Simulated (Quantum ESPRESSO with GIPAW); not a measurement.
# 31P shielding of BPO4 under strain

GIPAW runs (PBEsol, plane-wave PAW from pslibrary 1.0.0 recipes, cutoffs 55 and 330 Ry, one 6×6×6 mesh for all shielding runs; Quantum ESPRESSO with GIPAW, a patched development version; no spin-orbit coupling, no macroscopic shape term) on BPO4, space group I-4 before straining. The cell below is strained equally along all axes, and the atoms are relaxed in pw.x at each strain, zero included.

```
CELL_PARAMETERS angstrom
-2.16600 2.16600 3.32000
2.16600 -2.16600 3.32000
2.16600 2.16600 -3.32000
ATOMIC_POSITIONS crystal
P 0.00000 0.00000 0.00000
O 0.01806 0.61317 0.88547
O 0.86742 0.98194 0.59511
O 0.72770 0.13258 0.11453
O 0.38683 0.27230 0.40489
B 0.75000 0.25000 0.50000
```

The cell is an entry of the Crystallography Open Database; it need not be the form that is stable at ambient conditions.

The bonds are those of P (atom 1; PO4, Q4(4B)). One row is withheld.

| strain (%) | mean bond (Å) | σ_iso P (ppm) | σ_iso O (ppm) | σ_iso B (ppm) | span P (ppm) |
| --- | --- | --- | --- | --- | --- |
| -2 | 1.5377 | 296.59 | 158.80 | 89.17 | 18.7 |
| -1.5 | 1.5385 | 298.22 | 159.07 | 89.33 | 17.5 |
| -1 | 1.5392 | ? | ? | ? | ? |
| 0 | 1.5407 | 303.50 | 159.64 | 89.83 | 14.4 |
| +0.5 | 1.5413 | 305.60 | 159.86 | 90.04 | 13.4 |
| +1 | 1.5419 | 307.66 | 159.98 | 90.24 | 12.4 |
| +2 | 1.5433 | 311.98 | 160.12 | 90.66 | 10.7 |

**Task.** Fit σ_iso of P against strain, judge whether a straight line is enough, and predict the withheld row at -1 %.

1. With n = 6: Σx = 0.000, Σy = 1823.55, Σx² = 11.5000, Σxy = 43.910.

2. Slope b = (nΣxy − ΣxΣy)/(nΣx² − (Σx)²) = 3.82 ppm per %, intercept a = (Σy − bΣx)/n = 303.93 ppm.

3. Residuals (run less line), in the order of the table: +0.30, +0.02, -0.43, -0.23, -0.08, +0.42 ppm. They bend in one sense; the largest is 2.8 % of the range of σ, so a quadratic term is needed: σ = 303.58 + 3.853 x + 0.178 x², with residuals of 0.08 ppm or less.

4. At -1 % (inside the fitted range) the line gives 300.11 ppm and the parabola 299.91 ppm.

5. The run gives:

| strain (%) | mean bond (Å) | σ_iso P (ppm) | σ_iso O (ppm) | σ_iso B (ppm) | span P (ppm) |
| --- | --- | --- | --- | --- | --- |
| -1 | 1.5392 | 299.95 | 159.31 | 89.50 | 16.4 |

Prediction less run: the line misses by +0.16 ppm, the parabola by -0.04 ppm. By the parabola, a strain of +1 % changes σ of P by +4.03 ppm and one of −1 % by -3.67 ppm; the mean slope is +3.82 ppm per %, or 27 ppm for 0.01 Å of mean bond length. The shift moves the opposite way, scaled by the slope of a reference line. Over the table σ of O goes from 158.80 to 160.12 ppm. Over the table σ of B goes from 89.17 to 90.66 ppm. Zero strain is the database's lattice with relaxed atoms, not this functional's rest cell, and neither cutoff nor mesh was tested for the slopes. The omitted shape term, common to all sites, changes with strain too. This build of gipaw.x prints that it is not audited and that its numbers are no references by themselves. The relaxations ran on cheaper settings and stop at small residual forces, which adds noise that small residuals can't be told from. pw.x warned of eigenvalues not converged in some cycles of these runs, which then met the threshold.

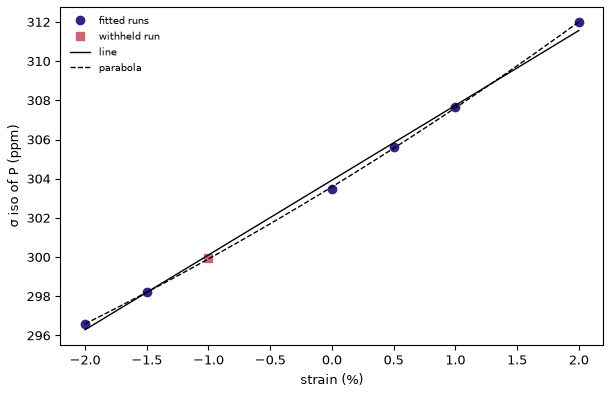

σ_iso of P against strain.

Measured cost of this study's runs, whether or not they are used above (PBEsol, BPO4, 6 atoms), all on 4 MPI ranks of Arm Neoverse V2, shared host:

| program | run | k-mesh | cutoff | runs | wall time |
| --- | --- | --- | --- | --- | --- |
| Quantum ESPRESSO's pw.x | SCF | 6×6×6 | 55 Ry | 8 | 34 to 79 s each |
| Quantum ESPRESSO's pw.x | relaxation of atoms | 5×5×5 | 50 Ry | 1 | 98 s |
| Quantum ESPRESSO's gipaw.x | NMR shieldings | 6×6×6 | 55 Ry | 7 | 3.4 to 5.5 min each |
| Quantum ESPRESSO's pw.x | relaxation of atoms | 6×6×6 | 50 Ry | 6 | 93 s to 2.2 min each |

Each time is that of one step. Some steps read the files of earlier runs, which need not all be listed here.

[Banner, clock, file and message-heading lines were taken out of the pw.x and gipaw.x logs.]

[Logs are printed without paths, hosts, clocks, repeated set-up lines and the standing remarks that a program may print on its own settings, such as how far it seeks lower states.]

[Hosts, paths, dates, database ids (printed as entryN), source tags and the programs' standing remarks are cut or masked in the printed files.]

[This study's Quantum ESPRESSO runs used a patched development version (8.0dev).]
